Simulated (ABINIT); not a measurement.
# Geometry relaxation, with input and output: Cd (part 1 of 4)

Cd (1 atom in the cell), computed with Kohn-Sham DFT of a periodic cell, LDA, spin-orbit coupling, HGH LDA, no spin polarisation (ABINIT 10.8.3).

The structure derives from a Materials Project entry.

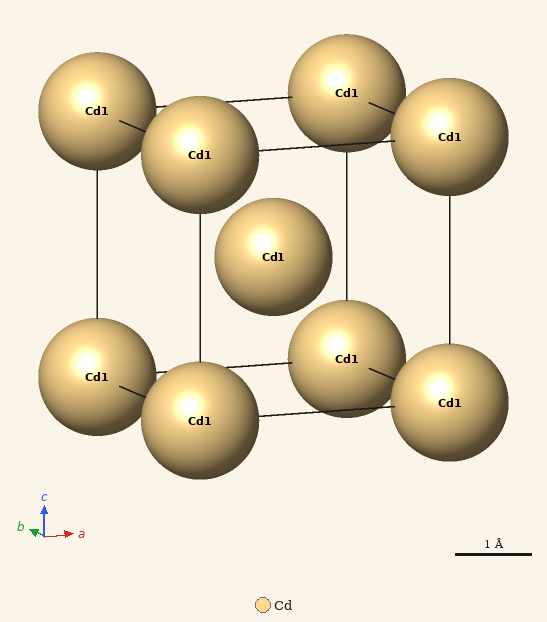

Fig. 1: The structure as given in the input (spheres-only view of the cell 2 times as large as that of the calculation, set on its symmetry axes, seen slightly off an axis; atoms are numbered from 1 in the order of the input). An atom can appear more than once, as a periodic image.

Input file:
```
pp_dirpath "./"
pseudos "Cd.hgh"

acell 3.0905363611 3.0905363611 3.0905363611 Angstrom
rprim
    -0.5773502692     0.5773502692     0.5773502692
     0.5773502692    -0.5773502692     0.5773502692
     0.5773502692     0.5773502692    -0.5773502692
ntypat 1
znucl 48
natom 1
typat 1
chkprim 0
chksymtnons 0
tolsym 1.0e-6
xred
            0.0            0.0            0.0

ecut 15.0
ecutsm 0.5

kptopt 1
ngkpt 8 8 8
nshiftk 1
shiftk 0.0 0.0 0.0

ixc 7

nband 10
occopt 3
tsmear 0.05 eV

nspinor 2
nspden 1
so_psp 1*1

nstep 80
tolvrs 1.0e-12

iomode 3
prteig 0
prtebands 0
prtwf 0
prtden 0

ionmov 2
optcell 2
ntime 50
tolmxf 2.0e-5
dilatmx 1.08
```

Run on 1 thread of Intel Xeon @ 2.50GHz (Skylake/Cascade Lake), 128 GiB of memory available, shared host.

Run as:
```bash
abinit run.abi > log 2>&1
```

Output:
```
.Version 10.8.3 of ABINIT
 Symmetries : space group Im -3 m (#229); Bravais cI (body-center cubic)
================================================================================
 Values of the parameters that define the memory need of the present run
     intxc =       0    ionmov =       2      iscf =       7    lmnmax =       9
     lnmax =       9     mgfft =      24  mpssoang =       5    mqgrid =    3001
     natom =       1  nloc_mem =       1    nspden =       1   nspinor =       2
    nsppol =       1      nsym =      48    n1xccc =       0    ntypat =       1
    occopt =       3   xclevel =       1
       mpw =         555          nfft =       13824          nkpt =          29
================================================================================
================================================================================

--------------------------------------------------------------------------------
------------- Echo of variables that govern the present computation ------------
--------------------------------------------------------------------------------
 -outvars: echo values of preprocessed input variables --------
            acell      5.8402673046E+00  5.8402673046E+00  5.8402673046E+00 Bohr
              amu      1.12411000E+02
          chkprim           0
      chksymtnons           0
          dilatmx      1.08000000E+00
             ecut      1.50000000E+01 Hartree
           ecutsm      5.00000000E-01 Hartree
           ionmov           2
              ixc           7
         kptrlatt        8    0    0      0    8    0      0    0    8
          kptrlen      4.67221384E+01
            natom           1
            nband          10
            ngfft          24      24      24
             nkpt          29
          nspinor           2
            nstep          80
             nsym          48
            ntime          50
           ntypat           1
           occopt           3
          optcell           2
           prtden           0
        prtebands           0
           prteig           0
            prtwf           0
            rprim     -5.7735026920E-01  5.7735026920E-01  5.7735026920E-01
                       5.7735026920E-01 -5.7735026920E-01  5.7735026920E-01
                       5.7735026920E-01  5.7735026920E-01 -5.7735026920E-01
          spgroup         229
           tolmxf      2.00000000E-05
           tolsym      1.00000000E-06
           tolvrs      1.00000000E-12
           tsmear      1.83746611E-03 Hartree
            typat      1
            znucl       48.00000

================================================================================

 chkinp: Checking input parameters for consistency.

================================================================================
== DATASET  1 ==================================================================

--- !DatasetInfo
iteration_state: {dtset: 1, }
dimensions: {natom: 1, nkpt: 29, mband: 10, nsppol: 1, nspinor: 2, nspden: 1, mpw: 555, }
cutoff_energies: {ecut:  15.0, pawecutdg:  -1.0, }
electrons: {nelect:   2.00000000E+00, charge:   0.00000000E+00, occopt:   3.00000000E+00, tsmear:   1.83746611E-03, }
meta: {optdriver: 0, ionmov: 2, optcell: 2, iscf: 7, paral_kgb: 0, }
...

 Exchange-correlation functional for the present dataset will be:
  LDA: Perdew-Wang 92 LSD fit to Ceperley-Alder data - ixc=7
  J.P.Perdew and Y.Wang, PRB 45, 13244 (1992)

 Real(R)+Recip(G) space primitive vectors, cartesian coordinates (Bohr,Bohr^-1):
 R(1)= -3.3718799  3.3718799  3.3718799  G(1)=  0.0000000  0.1482852  0.1482852
 R(2)=  3.3718799 -3.3718799  3.3718799  G(2)=  0.1482852  0.0000000  0.1482852
 R(3)=  3.3718799  3.3718799 -3.3718799  G(3)=  0.1482852  0.1482852  0.0000000
 Unit cell volume ucvol=  1.5334735E+02 bohr^3
 Angles (23,13,12)=  1.09471221E+02  1.09471221E+02  1.09471221E+02 degrees

 getcut: wavevector=  0.0000  0.0000  0.0000  ngfft=  24  24  24
         ecut(hartree)=     17.496   => boxcut(ratio)=   2.18245

--- Pseudopotential description ------------------------------------------------
- pspini: atom type   1  psp file is ./Cd.hgh
  48.00000   2.00000     10605                znucl, zion, pspdat
    3    1    2    0      2001   0.00000      pspcod,pspxc,lmax,lloc,mmax,r2well

 pspatm : COMMENT -
  the projectors are not normalized,
  so that the KB energies are not consistent with
  definition in PRB44, 8503 (1991).
  However, this does not influence the results obtained hereafter.

  -4.00063704E+00                                ecore*ucvol(ha*bohr**3)
--------------------------------------------------------------------------------

================================================================================

=== [ionmov= 2] Broyden-Fletcher-Goldfarb-Shanno method (forces)
================================================================================

--- Iteration: ( 1/50) Internal Cycle: (1/1)
--------------------------------------------------------------------------------

---SELF-CONSISTENT-FIELD CONVERGENCE--------------------------------------------

--- !BeginCycle
iteration_state: {dtset: 1, itime: 1, icycle: 1, }
solver: {iscf: 7, nstep: 80, nline: 4, wfoptalg: 0, }
tolerances: {tolvrs: 1.00E-12, }
...

     iter   Etot(hartree)      deltaE(h)  residm     vres2
 ETOT  1  -1.0263368309375    -1.026E+00 1.534E-02 2.752E+00
 ETOT  2  -1.0271576603395    -8.208E-04 3.788E-03 1.238E-01
 ETOT  3  -1.0271609128916    -3.253E-06 2.954E-04 1.538E-03
 ETOT  4  -1.0271610975939    -1.847E-07 3.330E-04 1.381E-05
 ETOT  5  -1.0271610986295    -1.036E-09 1.261E-04 5.493E-07
 ETOT  6  -1.0271610987161    -8.666E-11 8.164E-05 5.201E-09
 ETOT  7  -1.0271610987163    -1.172E-13 7.869E-05 4.761E-11
 ETOT  8  -1.0271610987163    -2.220E-15 6.694E-05 9.265E-15

 At SCF step    8       vres2   =  9.27E-15 < tolvrs=  1.00E-12 =>converged.

 Cartesian components of stress tensor (hartree/bohr^3)
  sigma(1 1)=  4.88673729E-04  sigma(3 2)=  0.00000000E+00
  sigma(2 2)=  4.88673729E-04  sigma(3 1)=  0.00000000E+00
  sigma(3 3)=  4.88673729E-04  sigma(2 1)=  0.00000000E+00

--- !ResultsGS
iteration_state: {dtset: 1, itime: 1, icycle: 1, }
comment   : Summary of ground state results
lattice_vectors:
- [ -3.3718799,   3.3718799,   3.3718799, ]
- [  3.3718799,  -3.3718799,   3.3718799, ]
- [  3.3718799,   3.3718799,  -3.3718799, ]
lattice_lengths: [   5.84027,    5.84027,    5.84027, ]
lattice_angles: [109.471, 109.471, 109.471, ] # degrees, (23, 13, 12)
lattice_volume:   1.5334735E+02
convergence: {deltae: -2.220E-15, res2:  9.265E-15, residm:  6.694E-05, diffor: null, }
etotal    :  -1.02716110E+00
entropy   :   0.00000000E+00
fermie    :   9.50444885E-02
cartesian_stress_tensor: # hartree/bohr^3
- [  4.88673729E-04,   0.00000000E+00,   0.00000000E+00, ]
- [  0.00000000E+00,   4.88673729E-04,   0.00000000E+00, ]
- [  0.00000000E+00,   0.00000000E+00,   4.88673729E-04, ]
pressure_GPa:  -1.4377E+01
xred      :
- [  0.0000E+00,   0.0000E+00,   0.0000E+00, Cd]
cartesian_forces: # hartree/bohr
- [ -0.00000000E+00,  -0.00000000E+00,  -0.00000000E+00, ]
force_length_stats: {min:   0.00000000E+00, max:   0.00000000E+00, mean:   0.00000000E+00, }
...

 Integrated electronic density in atomic spheres:
 ------------------------------------------------
 Atom  Sphere_radius  Integrated_density
    1        2.00000          0.36158083

---OUTPUT-----------------------------------------------------------------------

 Cartesian coordinates (xcart) [bohr]
  0.00000000000000E+00  0.00000000000000E+00  0.00000000000000E+00
 Reduced coordinates (xred)
  0.00000000000000E+00  0.00000000000000E+00  0.00000000000000E+00
 Cartesian forces (fcart) [Ha/bohr]; max,rms= 0.00000E+00 0.00000E+00 (free atoms)
 -0.00000000000000E+00 -0.00000000000000E+00 -0.00000000000000E+00
 Gradient of E wrt nuclear positions in reduced coordinates (gred)
  0.00000000000000E+00  0.00000000000000E+00 -0.00000000000000E+00
 Scale of Primitive Cell (acell) [bohr]
  5.84026730463864E+00  5.84026730463864E+00  5.84026730463864E+00
 Real space primitive translations (rprimd) [bohr]
 -3.37187990053308E+00  3.37187990053308E+00  3.37187990053308E+00
  3.37187990053308E+00 -3.37187990053308E+00  3.37187990053308E+00
  3.37187990053308E+00  3.37187990053308E+00 -3.37187990053308E+00
 Unitary Cell Volume (ucvol) [Bohr^3]=  1.53347353050956E+02
 Angles (23,13,12)= [degrees]
  1.09471220634491E+02  1.09471220634491E+02  1.09471220634491E+02
 Lengths [Bohr]
  5.84026730474358E+00  5.84026730474358E+00  5.84026730474358E+00
 Stress tensor in cartesian coordinates (strten) [Ha/bohr^3]
  4.88673728718844E-04  0.00000000000000E+00  0.00000000000000E+00
  0.00000000000000E+00  4.88673728718844E-04  0.00000000000000E+00
  0.00000000000000E+00  0.00000000000000E+00  4.88673728718844E-04
 Total energy (etotal) [Ha]= -1.02716109871626E+00

--- Iteration: ( 2/50) Internal Cycle: (1/1)
--------------------------------------------------------------------------------

---SELF-CONSISTENT-FIELD CONVERGENCE--------------------------------------------

--- !BeginCycle
iteration_state: {dtset: 1, itime: 2, icycle: 1, }
solver: {iscf: 7, nstep: 80, nline: 4, wfoptalg: 0, }
tolerances: {tolvrs: 1.00E-12, }
...

     iter   Etot(hartree)      deltaE(h)  residm     vres2
 ETOT  1  -1.0304320436879    -1.030E+00 6.267E-05 8.055E-04
 ETOT  2  -1.0304320684634    -2.478E-08 1.343E-05 1.272E-05
 ETOT  3  -1.0304320692755    -8.121E-10 7.411E-06 8.364E-08
 ETOT  4  -1.0304320692845    -8.999E-12 4.606E-06 1.821E-09
 ETOT  5  -1.0304320692846    -1.605E-13 2.447E-06 3.540E-11
 ETOT  6  -1.0304320692847    -2.176E-14 1.511E-06 1.588E-13

 At SCF step    6       vres2   =  1.59E-13 < tolvrs=  1.00E-12 =>converged.

 Cartesian components of stress tensor (hartree/bohr^3)
  sigma(1 1)=  4.94588761E-04  sigma(3 2)=  0.00000000E+00
  sigma(2 2)=  4.94588761E-04  sigma(3 1)=  0.00000000E+00
  sigma(3 3)=  4.94588761E-04  sigma(2 1)=  0.00000000E+00

--- !ResultsGS
iteration_state: {dtset: 1, itime: 2, icycle: 1, }
comment   : Summary of ground state results
lattice_vectors:
- [ -3.3224474,   3.3224474,   3.3224474, ]
- [  3.3224474,  -3.3224474,   3.3224474, ]
- [  3.3224474,   3.3224474,  -3.3224474, ]
lattice_lengths: [   5.75465,    5.75465,    5.75465, ]
lattice_angles: [109.471, 109.471, 109.471, ] # degrees, (23, 13, 12)
lattice_volume:   1.4670143E+02
convergence: {deltae: -2.176E-14, res2:  1.588E-13, residm:  1.511E-06, diffor: null, }
etotal    :  -1.03043207E+00
entropy   :   0.00000000E+00
fermie    :   1.08006339E-01
cartesian_stress_tensor: # hartree/bohr^3
- [  4.94588761E-04,   0.00000000E+00,   0.00000000E+00, ]
- [  0.00000000E+00,   4.94588761E-04,   0.00000000E+00, ]
- [  0.00000000E+00,   0.00000000E+00,   4.94588761E-04, ]
pressure_GPa:  -1.4551E+01
xred      :
- [  0.0000E+00,   0.0000E+00,   0.0000E+00, Cd]
cartesian_forces: # hartree/bohr
- [ -0.00000000E+00,  -0.00000000E+00,  -0.00000000E+00, ]
force_length_stats: {min:   0.00000000E+00, max:   0.00000000E+00, mean:   0.00000000E+00, }
...

 Integrated electronic density in atomic spheres:
 ------------------------------------------------
 Atom  Sphere_radius  Integrated_density
    1        2.00000          0.37232383

---OUTPUT-----------------------------------------------------------------------

 Cartesian coordinates (xcart) [bohr]
  0.00000000000000E+00  0.00000000000000E+00  0.00000000000000E+00
 Reduced coordinates (xred)
  0.00000000000000E+00  0.00000000000000E+00  0.00000000000000E+00
 Cartesian forces (fcart) [Ha/bohr]; max,rms= 0.00000E+00 0.00000E+00 (free atoms)
 -0.00000000000000E+00 -0.00000000000000E+00 -0.00000000000000E+00
 Gradient of E wrt nuclear positions in reduced coordinates (gred)
  0.00000000000000E+00  0.00000000000000E+00 -0.00000000000000E+00
 Scale of Primitive Cell (acell) [bohr]
  5.75464774872786E+00  5.75464774872786E+00  5.75464774872786E+00
 Real space primitive translations (rprimd) [bohr]
 -3.32244742681951E+00  3.32244742681951E+00  3.32244742681951E+00
  3.32244742681951E+00 -3.32244742681951E+00  3.32244742681951E+00
  3.32244742681951E+00  3.32244742681951E+00 -3.32244742681951E+00
 Unitary Cell Volume (ucvol) [Bohr^3]=  1.46701428904681E+02
 Angles (23,13,12)= [degrees]
  1.09471220634491E+02  1.09471220634491E+02  1.09471220634491E+02
 Lengths [Bohr]
  5.75464774872786E+00  5.75464774872786E+00  5.75464774872786E+00
 Stress tensor in cartesian coordinates (strten) [Ha/bohr^3]
  4.94588760595615E-04  0.00000000000000E+00  0.00000000000000E+00
  0.00000000000000E+00  4.94588760595615E-04  0.00000000000000E+00
  0.00000000000000E+00  0.00000000000000E+00  4.94588760595615E-04
 Total energy (etotal) [Ha]= -1.03043206928466E+00

 Difference of energy with previous step (new-old):
           Absolute (Ha)=-3.27097E-03
           Relative     =-3.17941E-03

--- Iteration: ( 3/50) Internal Cycle: (1/1)
--------------------------------------------------------------------------------

---SELF-CONSISTENT-FIELD CONVERGENCE--------------------------------------------

--- !BeginCycle
iteration_state: {dtset: 1, itime: 3, icycle: 1, }
solver: {iscf: 7, nstep: 80, nline: 4, wfoptalg: 0, }
tolerances: {tolvrs: 1.00E-12, }
...

     iter   Etot(hartree)      deltaE(h)  residm     vres2
 ETOT  1 -8.70662380742053E-02-8.707E-02 2.901E-02 2.460E+00
 ETOT  2 -8.71026703388331E-02-3.643E-05 1.491E-03 3.860E-02
 ETOT  3 -8.71035960266078E-02-9.257E-07 1.936E-04 4.886E-05
 ETOT  4 -8.71035985296591E-02-2.503E-09 5.368E-05 1.858E-08
 ETOT  5 -8.71035985305917E-02-9.326E-13 1.484E-05 1.283E-11
 ETOT  6 -8.71035985310100E-02-4.183E-13 1.132E-05 2.608E-15

 At SCF step    6       vres2   =  2.61E-15 < tolvrs=  1.00E-12 =>converged.

 Cartesian components of stress tensor (hartree/bohr^3)
  sigma(1 1)= -7.10971064E-02  sigma(3 2)=  0.00000000E+00
  sigma(2 2)= -7.10971064E-02  sigma(3 1)=  0.00000000E+00
  sigma(3 3)= -7.10971064E-02  sigma(2 1)=  0.00000000E+00

--- !ResultsGS
iteration_state: {dtset: 1, itime: 3, icycle: 1, }
comment   : Summary of ground state results
lattice_vectors:
- [ -1.8154100,   1.8154100,   1.8154100, ]
- [  1.8154100,  -1.8154100,   1.8154100, ]
- [  1.8154100,   1.8154100,  -1.8154100, ]
lattice_lengths: [   3.14438,    3.14438,    3.14438, ]
lattice_angles: [109.471, 109.471, 109.471, ] # degrees, (23, 13, 12)
lattice_volume:   2.3932286E+01
convergence: {deltae: -4.183E-13, res2:  2.608E-15, residm:  1.132E-05, diffor: null, }
etotal    :  -8.71035985E-02
entropy   :   0.00000000E+00
fermie    :   1.38946567E+00
cartesian_stress_tensor: # hartree/bohr^3
- [ -7.10971064E-02,   0.00000000E+00,   0.00000000E+00, ]
- [  0.00000000E+00,  -7.10971064E-02,   0.00000000E+00, ]
- [  0.00000000E+00,   0.00000000E+00,  -7.10971064E-02, ]
pressure_GPa:   2.0917E+03
xred      :
- [  0.0000E+00,   0.0000E+00,   0.0000E+00, Cd]
cartesian_forces: # hartree/bohr
- [ -0.00000000E+00,  -0.00000000E+00,  -0.00000000E+00, ]
force_length_stats: {min:   0.00000000E+00, max:   0.00000000E+00, mean:   0.00000000E+00, }
...

 Integrated electronic density in atomic spheres:
 ------------------------------------------------
 Atom  Sphere_radius  Integrated_density
    1        2.00000          2.95623262

---OUTPUT-----------------------------------------------------------------------
```

Time and hardware: the LDA cell relaxation with spin-orbit coupling behind this took 77 s of wall time on one thread of Intel Xeon Platinum 8259CL (Skylake/Cascade Lake). The machine was shared with other jobs, which can slow a run.
